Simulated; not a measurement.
**Run report: TiAl₂, geometry relaxation (part 1 of 2)**

System: TiAl₂ (slab, 12 atoms in the cell).
Method: DFT, PBE, plane waves, PAW, no spin polarisation.

The structure derives from an entry of the Crystallography Open Database. The input holds or restrains some coordinates. Forces given for the steps count only the free coordinates.

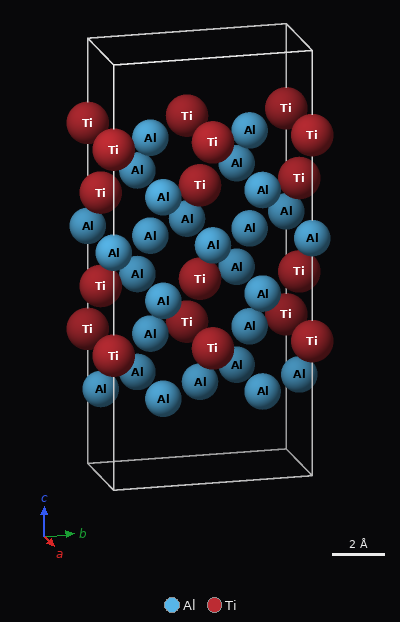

Figure 1. The starting structure (spheres-only view of the 1 × 2 repeat of the cell, with the vacuum cut short, seen slightly off an axis). An atom can appear more than once, as a periodic image.

### Key numbers

- outcome: converged under the restraints of the input
- electrons treated: 72
- free energy: −14300.4627 eV
- Fermi energy: 2.287 eV
- gap on the k-point mesh: none (metallic)
- final volume: 429.62 Å³
- largest force (length of the vector) at the end, held atoms and coordinates included: 0.297 eV/Å
- hardware: 2 threads of AMD EPYC (Zen 5), 32 GiB of memory available, shared host
- wall time: 31 s (CPU time 61 s)
- peak memory: 0.78 GiB

### Remarks

Settings chosen away from the usual ones: scf.occupations.width removed; scf.occupations.method set to tetrahedron (from gaussian).

### Input file
```yaml
crystal:
  lattice:
    - [3.9332707229, 0.0, 0.0]
    - [0.0, 4.0077470575, 0.0]
    - [0.0, 0.0, 27.2539179752]
  atoms:
    - { symbol: Al, position: [0.5, 0.0, 0.3118817635] }
    - { symbol: Al, position: [0.0, 0.5, 0.3118817635] }
    - { symbol: Ti, position: [0.0, 0.0, 0.381433379] }
    - { symbol: Al, position: [0.5, 0.5, 0.3889620992] }
    - { symbol: Al, position: [0.0, 0.5, 0.4576954721] }
    - { symbol: Ti, position: [0.5, 0.0, 0.4652241922] }
    - { symbol: Al, position: [0.0, 0.0, 0.5347758078] }
    - { symbol: Al, position: [0.5, 0.5, 0.5347758078] }
    - { symbol: Ti, position: [0.5, 0.0, 0.6043274233] }
    - { symbol: Al, position: [0.0, 0.5, 0.6118561435] }
    - { symbol: Al, position: [0.5, 0.5, 0.6805895164] }
    - { symbol: Ti, position: [0.0, 0.0, 0.6881182365] }
basis:
  ecutwfc: 420
kpoints:
  mp_grid: { grid: [7, 7, 1] }
hamiltonian:
  xc: pbe
scf:
  occupations: { method: tetrahedron }
output:
  forces: true
  eigenvalues: true
relax:
  adjacent_minimum: "off"
  f_tol: 0.03
  max_steps: 70
  constraints: [{ sites: [0, 1, 2, 3, 4, 5] }]
efield:
  axis: 3
  dipole_correction: true
  ramp_width: 0.04
```

Launched with:
```bash
dft run input.yaml --threads 2 --pin off --max-ram 5120MiB --backend cpu --events-out ev --progress --plain --runs-dir out
```

### The program's output
```
Warning: relax: with tetrahedron occupations the Hellmann–Feynman forces and the energy need not agree along the walk (scf.occupations.method in the input reference, under Limitations); prefer a smearing scheme for the relaxation and re-run the relaxed geometry with tetrahedron occupations for the final energies/DOS
band count auto-derived: 49 (N_el = 72.0; filled up to band 36; 48 by the electrons, moments and atoms)
Engine: dft, x86_64-unknown-linux-gnu
Pseudopotentials: kind: paw
Pseudopotential: Al, paw, valence charge 3, recommended cutoff 420 eV (normal), Al.paw
Pseudopotential: Ti, paw, valence charge 12, recommended cutoff 420 eV (normal), Ti.paw
Functional definition: PBE
  parameter kappa = 0.804
  parameter beta = 0.06672455060314922
  exchange = pbe_x(kappa = kappa, mu = beta*pi^2/3)
  correlation = pbe_c(beta = beta)
Crystal: 12 atoms, lattice volume = 429.619 Å³
Basis set: ecut = 420 eV, 8439 PW (Γ), exchange–correlation on 54×54×384 points (8 copies of the dense FFT grid, shifted against one another)
Bands: 49, of which v1, the nominal top of the filled ones, is band 36 counted from 1 (35 counted from 0)
Symmetry: 4 space group operations
Space group: Pmm2 (ITA 25), of the structure as read, at distance tolerance 7.5e-5 Å
k-points: 16 of 49
Non-local potential: Al, projectors of the file, l = 0: 2, l = 1: 2, l = 2: 1
Non-local potential: Ti, projectors of the file, l = 0: 3, l = 1: 2, l = 2: 3, l = 3: 1
PAW form: soft (Blöchl's): semilocal exchange-correlation on the pseudo side does not see the compensation charge
PAW one-centre angular grid: Al, 110 points (default); XC on 64 Gauss nodes
PAW one-centre angular grid: Ti, 590 points (default); XC on 64 Gauss nodes
Initial density: superposition of atomic densities (neutral atoms: chi_scale 0, normalization atom), corrected by the library's trained network
Initial wavefunctions: pseudopotential atomic-orbital guess
Functional: x = pbe(κ = 0.804, μ = 0.2195149727645171), c = pbe(β = 0.06672455060314922)
SCF iter   1: F=—  HF=-14300.410511 eV  |F-HF|=—  |Δ(HF+E_count)|=         —  Δρ=3.58e-3  dr2=7.71e-1  ethr=1.77e-3  p=0.027 e·Å  D=1.14e-2 V/Å  ΔV_dip=-0.31 eV  dr2_dipole=9.04e-2  V_vac-E_F(+/−)=3.82/4.13 eV  ⟨swp⟩=8.8  Hψ=3745  notcnv=0  defer=18
efield: sawtooth ramp at fractional position 0.9800 (placed from the atoms, in the widest stretch of the axis that holds none; the zero of the levels goes with the place), width 0.0400; the density the first Hamiltonian is built on has a dipole p = 0.027 e·Å; the dipole correction subtracts the counter field D = 1.14e-2 V/Å, which shifts the + side's vacuum level by -0.31 eV against the − side's; the planar-averaged density in the ramp window peaks in size at 8.6e-6 e/Å³
preconditioner: auto → none  [metal: no gap  n_scr=60 (ndim 8)  ℏωp=11.3 eV  f_vac=0.469  sad-step TF]
SCF iter   2: F=—  HF=-14300.406524 eV  |F-HF|=—  |Δ(HF+E_count)|=   3.99e-3  Δρ=5.21e-3  dr2=7.48e-1  ethr=1.07e-3  p=0.027 e·Å  D=1.13e-2 V/Å  ΔV_dip=-0.31 eV  dr2_dipole=3.99e-1  V_vac-E_F(+/−)=3.83/4.14 eV  ⟨swp⟩=2.0  Hψ=1023  notcnv=0  defer=87  κ⁻¹=1.0e0(r=1)
SCF iter   3: F=—  HF=-14315.062152 eV  |F-HF|=—  |Δ(HF+E_count)|=    1.47e1  Δρ=1.12e-1  dr2=1.30e3  ethr=1.04e-3  p=0.495 e·Å  D=2.08e-1 V/Å  ΔV_dip=-5.68 eV  dr2_dipole=7.72e2  V_vac-E_F(+/−)=2.46/8.14 eV  ⟨swp⟩=5.5  Hψ=2418  notcnv=0  defer=99  κ⁻¹=4.4e-4(r=2)
SCF iter   4: F=—  HF=-14300.541167 eV  |F-HF|=—  |Δ(HF+E_count)|=    1.45e1  Δρ=9.26e-3  dr2=2.75e0  ethr=1.04e-3  p=0.061 e·Å  D=2.58e-2 V/Å  ΔV_dip=-0.70 eV  dr2_dipole=4.14e-2  V_vac-E_F(+/−)=4.06/4.76 eV  ⟨swp⟩=4.0  Hψ=1542  notcnv=0  defer=84  κ⁻¹=2.0e-4(r=3)
SCF iter   5: F=—  HF=-14300.406331 eV  |F-HF|=—  |Δ(HF+E_count)|=   1.35e-1  Δρ=3.61e-3  dr2=2.71e-1  ethr=1.04e-3  p=0.022 e·Å  D=9.24e-3 V/Å  ΔV_dip=-0.25 eV  dr2_dipole=3.79e-2  V_vac-E_F(+/−)=4.00/4.26 eV  ⟨swp⟩=2.9  Hψ=1140  notcnv=0  defer=96  κ⁻¹=2.4e-5(r=4)
SCF iter   6: F=—  HF=-14300.391212 eV  |F-HF|=—  |Δ(HF+E_count)|=   1.51e-2  Δρ=1.80e-3  dr2=3.96e-2  ethr=3.77e-4  p=0.035 e·Å  D=1.50e-2 V/Å  ΔV_dip=-0.41 eV  dr2_dipole=1.65e-3  V_vac-E_F(+/−)=3.89/4.30 eV  ⟨swp⟩=2.0  Hψ=988  notcnv=0  defer=96  κ⁻¹=2.6e-6(r=5)
SCF iter   7: F=—  HF=-14300.389204 eV  |F-HF|=—  |Δ(HF+E_count)|=   2.01e-3  Δρ=1.01e-3  dr2=1.08e-2  ethr=5.49e-5  p=0.039 e·Å  D=1.63e-2 V/Å  ΔV_dip=-0.44 eV  dr2_dipole=1.06e-3  V_vac-E_F(+/−)=3.89/4.33 eV  ⟨swp⟩=2.8  Hψ=1113  notcnv=0  defer=96  κ⁻¹=2.5e-7(r=6)
SCF iter   8: F=—  HF=-14300.389194 eV  |F-HF|=—  |Δ(HF+E_count)|=   9.38e-6  Δρ=3.38e-4  dr2=2.71e-3  ethr=1.50e-5  p=0.037 e·Å  D=1.57e-2 V/Å  ΔV_dip=-0.43 eV  dr2_dipole=1.56e-3  V_vac-E_F(+/−)=3.88/4.31 eV  ⟨swp⟩=2.0  Hψ=1108  notcnv=0  defer=96  κ⁻¹=1.9e-7(r=7)
SCF iter   9: F=—  HF=-14300.389281 eV  |F-HF|=—  |Δ(HF+E_count)|=   8.72e-5  Δρ=1.80e-4  dr2=1.35e-4  ethr=3.77e-6  p=0.039 e·Å  D=1.65e-2 V/Å  ΔV_dip=-0.45 eV  dr2_dipole=5.82e-6  V_vac-E_F(+/−)=3.89/4.33 eV  ⟨swp⟩=2.1  Hψ=924  notcnv=0  defer=96  κ⁻¹=6.5e-8(r=8)
SCF iter  10: F=—  HF=-14300.389303 eV  |F-HF|=—  |Δ(HF+E_count)|=   2.20e-5  Δρ=7.39e-5  dr2=2.44e-5  ethr=1.88e-7  p=0.039 e·Å  D=1.63e-2 V/Å  ΔV_dip=-0.44 eV  dr2_dipole=3.23e-6  V_vac-E_F(+/−)=3.89/4.33 eV  ⟨swp⟩=3.4  Hψ=1309  notcnv=0  defer=96  κ⁻¹=1.8e-8(r=8)
SCF iter  11: F=-14300.389297 eV  HF=-14300.389314 eV  |F-HF|=1.78e-5  |Δ(HF+E_count)|=   1.12e-5  Δρ=3.73e-5  dr2=1.52e-5  ethr=3.12e-8  p=0.039 e·Å  D=1.66e-2 V/Å  ΔV_dip=-0.45 eV  dr2_dipole=5.88e-6  V_vac-E_F(+/−)=3.89/4.34 eV  ⟨swp⟩=5.3  Hψ=2670  notcnv=0
SCF 1 converged in 11 iterations: F = -14300.389297 eV  dr2 = 1.52e-5
  greatest PAW one-centre occupation: 0.999 electrons in one spin orbital (limit 2), on the Ti atom at site 2 (counted from 0), in its partial waves of l = 0
relax step   1: F+E_penalty+E_count = -14300.38929664 eV  Δ(F+E_penalty+E_count) = +0.000e0 eV  max|allowed force component| = 7.530e-1 eV/Å  Δτ_max = 0.0000 Å  (11 SCF iters, dr2 threshold 2.25e-5 eV, accepted)
Initial density: handed on by an earlier stage of this run
Initial wavefunctions: those handed on with the density
SCF iter   1: F=—  HF=-14300.524149 eV  |F-HF|=—  |Δ(HF+E_count)|=         —  Δρ=1.05e-2  dr2=3.18e0  ethr=3.10e-3  p=0.039 e·Å  D=1.66e-2 V/Å  ΔV_dip=-0.45 eV  dr2_dipole=1.10e0  V_vac-E_F(+/−)=3.96/4.41 eV  ⟨swp⟩=4.2  Hψ=1843  notcnv=0  defer=48
efield: sawtooth ramp at fractional position 0.9800 (handed on by an earlier solve), width 0.0400; the density the first Hamiltonian is built on has a dipole p = 0.039 e·Å; the dipole correction subtracts the counter field D = 1.66e-2 V/Å, which shifts the + side's vacuum level by -0.45 eV against the − side's; the planar-averaged density in the ramp window peaks in size at 1.7e-6 e/Å³
preconditioner: auto → none  [metal: no gap  n_scr=60 (ndim 8)  ℏωp=11.3 eV  f_vac=0.475]
SCF iter   2: F=—  HF=-14392.646008 eV  |F-HF|=—  |Δ(HF+E_count)|=    9.21e1  Δρ=1.79e-1  dr2=4.39e3  ethr=3.10e-3  p=-1.106 e·Å  D=-4.66e-1 V/Å  ΔV_dip=12.69 eV  dr2_dipole=2.44e3  V_vac-E_F(+/−)=12.68/-0.01 eV  ⟨swp⟩=16.6  Hψ=4898  notcnv=0  defer=112  κ⁻¹=1.0e0(r=1)
SCF iter   3: F=—  HF=-14303.335003 eV  |F-HF|=—  |Δ(HF+E_count)|=    8.93e1  Δρ=4.69e-2  dr2=8.98e1  ethr=3.10e-3  p=0.074 e·Å  D=3.13e-2 V/Å  ΔV_dip=-0.85 eV  dr2_dipole=4.54e0  V_vac-E_F(+/−)=4.44/5.30 eV  ⟨swp⟩=7.8  Hψ=3610  notcnv=0  defer=97  κ⁻¹=3.7e-3(r=2)
SCF iter   4: F=—  HF=-14300.710003 eV  |F-HF|=—  |Δ(HF+E_count)|=    2.63e0  Δρ=1.48e-2  dr2=3.99e0  ethr=3.10e-3  p=0.058 e·Å  D=2.43e-2 V/Å  ΔV_dip=-0.66 eV  dr2_dipole=8.85e-1  V_vac-E_F(+/−)=3.37/4.04 eV  ⟨swp⟩=6.1  Hψ=1693  notcnv=0  defer=89  κ⁻¹=1.1e-4(r=3)
SCF iter   5: F=—  HF=-14300.485312 eV  |F-HF|=—  |Δ(HF+E_count)|=   2.25e-1  Δρ=5.99e-3  dr2=1.01e0  ethr=3.10e-3  p=0.081 e·Å  D=3.43e-2 V/Å  ΔV_dip=-0.93 eV  dr2_dipole=5.47e-1  V_vac-E_F(+/−)=3.72/4.65 eV  ⟨swp⟩=5.7  Hψ=1656  notcnv=0  defer=60  κ⁻¹=2.5e-5(r=4)
SCF iter   6: F=—  HF=-14300.433159 eV  |F-HF|=—  |Δ(HF+E_count)|=   5.22e-2  Δρ=3.06e-3  dr2=1.05e-1  ethr=1.40e-3  p=0.027 e·Å  D=1.12e-2 V/Å  ΔV_dip=-0.31 eV  dr2_dipole=2.34e-3  V_vac-E_F(+/−)=4.06/4.36 eV  ⟨swp⟩=3.1  Hψ=1053  notcnv=0  defer=78  κ⁻¹=9.4e-7(r=5)
SCF iter   7: F=—  HF=-14300.437705 eV  |F-HF|=—  |Δ(HF+E_count)|=   4.55e-3  Δρ=2.53e-3  dr2=6.67e-2  ethr=1.45e-4  p=0.011 e·Å  D=4.48e-3 V/Å  ΔV_dip=-0.12 eV  dr2_dipole=6.72e-3  V_vac-E_F(+/−)=4.18/4.30 eV  ⟨swp⟩=3.6  Hψ=1132  notcnv=0  defer=88  κ⁻¹=7.3e-7(r=6)
SCF iter   8: F=—  HF=-14300.434516 eV  |F-HF|=—  |Δ(HF+E_count)|=   3.19e-3  Δρ=1.18e-3  dr2=2.79e-2  ethr=9.26e-5  p=0.018 e·Å  D=7.71e-3 V/Å  ΔV_dip=-0.21 eV  dr2_dipole=3.05e-3  V_vac-E_F(+/−)=4.19/4.40 eV  ⟨swp⟩=2.8  Hψ=1034  notcnv=0  defer=85  κ⁻¹=6.3e-7(r=7)
SCF iter   9: F=—  HF=-14300.433090 eV  |F-HF|=—  |Δ(HF+E_count)|=   1.43e-3  Δρ=6.55e-4  dr2=2.57e-3  ethr=3.87e-5  p=0.018 e·Å  D=7.51e-3 V/Å  ΔV_dip=-0.20 eV  dr2_dipole=5.16e-5  V_vac-E_F(+/−)=4.14/4.35 eV  ⟨swp⟩=2.6  Hψ=1019  notcnv=0  defer=85  κ⁻¹=7.8e-8(r=8)
SCF iter  10: F=—  HF=-14300.433166 eV  |F-HF|=—  |Δ(HF+E_count)|=   7.60e-5  Δρ=3.11e-4  dr2=1.53e-3  ethr=3.57e-6  p=0.017 e·Å  D=7.24e-3 V/Å  ΔV_dip=-0.20 eV  dr2_dipole=4.87e-4  V_vac-E_F(+/−)=4.14/4.33 eV  ⟨swp⟩=3.9  Hψ=1245  notcnv=0  defer=87  κ⁻¹=1.0e-7(r=8)
SCF iter  11: F=—  HF=-14300.433193 eV  |F-HF|=—  |Δ(HF+E_count)|=   2.72e-5  Δρ=9.10e-5  dr2=1.46e-4  ethr=2.12e-6  p=0.017 e·Å  D=7.01e-3 V/Å  ΔV_dip=-0.19 eV  dr2_dipole=2.17e-7  V_vac-E_F(+/−)=4.14/4.33 eV  ⟨swp⟩=2.3  Hψ=935  notcnv=0  defer=86  κ⁻¹=8.8e-7(r=8)
SCF iter  12: F=—  HF=-14300.433198 eV  |F-HF|=—  |Δ(HF+E_count)|=   4.79e-6  Δρ=3.99e-5  dr2=1.12e-4  ethr=2.02e-7  p=0.016 e·Å  D=6.81e-3 V/Å  ΔV_dip=-0.19 eV  dr2_dipole=3.68e-5  V_vac-E_F(+/−)=4.15/4.33 eV  ⟨swp⟩=3.8  Hψ=1171  notcnv=0  defer=86  κ⁻¹=2.1e-6(r=8)
SCF iter  13: F=—  HF=-14300.433253 eV  |F-HF|=—  |Δ(HF+E_count)|=   5.52e-5  Δρ=1.10e-4  dr2=5.97e-4  ethr=1.56e-7  p=0.016 e·Å  D=6.82e-3 V/Å  ΔV_dip=-0.19 eV  dr2_dipole=1.28e-4  V_vac-E_F(+/−)=4.15/4.33 eV  ⟨swp⟩=3.6  Hψ=1098  notcnv=0  defer=88  κ⁻¹=4.2e-5(r=8)
SCF iter  14: F=-14300.433204 eV  HF=-14300.433207 eV  |F-HF|=3.14e-6  |Δ(HF+E_count)|=   4.61e-5  Δρ=1.62e-5  dr2=4.01e-6  ethr=4.92e-8  p=0.016 e·Å  D=6.79e-3 V/Å  ΔV_dip=-0.19 eV  dr2_dipole=1.54e-7  V_vac-E_F(+/−)=4.15/4.33 eV  ⟨swp⟩=4.2  Hψ=2792  notcnv=0
SCF 2 converged in 14 iterations: F = -14300.433204 eV  dr2 = 4.01e-6
relax step   2: F+E_penalty+E_count = -14300.43320384 eV  Δ(F+E_penalty+E_count) = -4.391e-2 eV  max|allowed force component| = 6.043e-1 eV/Å  Δτ_max = 0.1949 Å  (14 SCF iters, dr2 threshold 3.54e-5 eV, accepted)
iter 1 solved again at ethr=7.82e-4 eV; its pass at ethr=3.10e-3 eV (dr2=5.63e-1 eV) is discarded
SCF iter   1: F=—  HF=-14300.474895 eV  |F-HF|=—  |Δ(HF+E_count)|=         —  Δρ=4.01e-3  dr2=5.25e-1  ethr=7.82e-4  p=0.016 e·Å  D=6.79e-3 V/Å  ΔV_dip=-0.19 eV  dr2_dipole=1.70e-1  V_vac-E_F(+/−)=4.13/4.31 eV  ⟨swp⟩=1.2  Hψ=2421  notcnv=0  defer=89
efield: sawtooth ramp at fractional position 0.9800 (handed on by an earlier solve), width 0.0400; the density the first Hamiltonian is built on has a dipole p = 0.016 e·Å; the dipole correction subtracts the counter field D = 6.79e-3 V/Å, which shifts the + side's vacuum level by -0.19 eV against the − side's; the planar-averaged density in the ramp window peaks in size at 2.6e-6 e/Å³
preconditioner: auto → none  [metal: no gap  n_scr=60 (ndim 8)  ℏωp=11.3 eV  f_vac=0.469]
SCF iter   2: F=—  HF=-14321.597441 eV  |F-HF|=—  |Δ(HF+E_count)|=    2.11e1  Δρ=1.52e-1  dr2=2.15e3  ethr=7.30e-4  p=0.465 e·Å  D=1.96e-1 V/Å  ΔV_dip=-5.34 eV  dr2_dipole=1.17e3  V_vac-E_F(+/−)=2.32/7.67 eV  ⟨swp⟩=10.3  Hψ=3560  notcnv=0  defer=85  κ⁻¹=1.0e0(r=1)
SCF iter   3: F=—  HF=-14300.640952 eV  |F-HF|=—  |Δ(HF+E_count)|=    2.10e1  Δρ=1.36e-2  dr2=3.55e0  ethr=7.30e-4  p=-0.026 e·Å  D=-1.10e-2 V/Å  ΔV_dip=0.30 eV  dr2_dipole=2.66e-1  V_vac-E_F(+/−)=4.69/4.39 eV  ⟨swp⟩=6.2  Hψ=2150  notcnv=0  defer=93  κ⁻¹=3.3e-4(r=2)
SCF iter   4: F=—  HF=-14300.491103 eV  |F-HF|=—  |Δ(HF+E_count)|=   1.50e-1  Δρ=4.71e-3  dr2=7.20e-1  ethr=7.30e-4  p=-0.000 e·Å  D=-9.52e-5 V/Å  ΔV_dip=0.00 eV  dr2_dipole=2.83e-2  V_vac-E_F(+/−)=4.27/4.27 eV  ⟨swp⟩=4.8  Hψ=1391  notcnv=0  defer=90  κ⁻¹=2.8e-5(r=3)
SCF iter   5: F=—  HF=-14300.483981 eV  |F-HF|=—  |Δ(HF+E_count)|=   7.12e-3  Δρ=3.89e-3  dr2=4.31e-1  ethr=7.30e-4  p=0.024 e·Å  D=1.01e-2 V/Å  ΔV_dip=-0.28 eV  dr2_dipole=3.11e-2  V_vac-E_F(+/−)=4.22/4.50 eV  ⟨swp⟩=3.7  Hψ=1079  notcnv=0  defer=87  κ⁻¹=6.7e-6(r=4)
SCF iter   6: F=—  HF=-14300.463972 eV  |F-HF|=—  |Δ(HF+E_count)|=   2.00e-2  Δρ=1.29e-3  dr2=1.08e-2  ethr=5.98e-4  p=0.017 e·Å  D=7.06e-3 V/Å  ΔV_dip=-0.19 eV  dr2_dipole=2.74e-4  V_vac-E_F(+/−)=4.12/4.31 eV  ⟨swp⟩=2.2  Hψ=985  notcnv=0  defer=89  κ⁻¹=8.3e-7(r=5)
SCF iter   7: F=—  HF=-14300.463134 eV  |F-HF|=—  |Δ(HF+E_count)|=   8.38e-4  Δρ=1.05e-3  dr2=1.48e-2  ethr=1.50e-5  p=0.022 e·Å  D=9.17e-3 V/Å  ΔV_dip=-0.25 eV  dr2_dipole=2.61e-4  V_vac-E_F(+/−)=4.12/4.37 eV  ⟨swp⟩=4.2  Hψ=1400  notcnv=0  defer=94  κ⁻¹=3.3e-7(r=6)
SCF iter   8: F=—  HF=-14300.462441 eV  |F-HF|=—  |Δ(HF+E_count)|=   6.92e-4  Δρ=5.50e-4  dr2=4.57e-3  ethr=1.50e-5  p=0.017 e·Å  D=7.25e-3 V/Å  ΔV_dip=-0.20 eV  dr2_dipole=2.10e-3  V_vac-E_F(+/−)=4.12/4.31 eV  ⟨swp⟩=3.1  Hψ=1041  notcnv=0  defer=92  κ⁻¹=1.2e-7(r=7)
SCF iter   9: F=—  HF=-14300.462293 eV  |F-HF|=—  |Δ(HF+E_count)|=   1.48e-4  Δρ=1.74e-4  dr2=1.49e-4  ethr=6.35e-6  p=0.020 e·Å  D=8.58e-3 V/Å  ΔV_dip=-0.23 eV  dr2_dipole=5.51e-5  V_vac-E_F(+/−)=4.10/4.33 eV  ⟨swp⟩=2.1  Hψ=935  notcnv=0  defer=92  κ⁻¹=3.2e-8(r=8)
SCF iter  10: F=—  HF=-14300.462340 eV  |F-HF|=—  |Δ(HF+E_count)|=   4.64e-5  Δρ=8.10e-5  dr2=5.75e-5  ethr=2.08e-7  p=0.021 e·Å  D=8.74e-3 V/Å  ΔV_dip=-0.24 eV  dr2_dipole=1.09e-5  V_vac-E_F(+/−)=4.09/4.33 eV  ⟨swp⟩=3.8  Hψ=1366  notcnv=0  defer=95  κ⁻¹=3.3e-8(r=8)
SCF iter  11: F=-14300.462321 eV  HF=-14300.462333 eV  |F-HF|=1.13e-5  |Δ(HF+E_count)|=   7.18e-6  Δρ=4.81e-5  dr2=1.50e-5  ethr=3.17e-8  p=0.021 e·Å  D=8.74e-3 V/Å  ΔV_dip=-0.24 eV  dr2_dipole=1.23e-6  V_vac-E_F(+/−)=4.09/4.33 eV  ⟨swp⟩=5.8  Hψ=2583  notcnv=0
SCF 3 converged in 11 iterations: F = -14300.462321 eV  dr2 = 1.50e-5
```
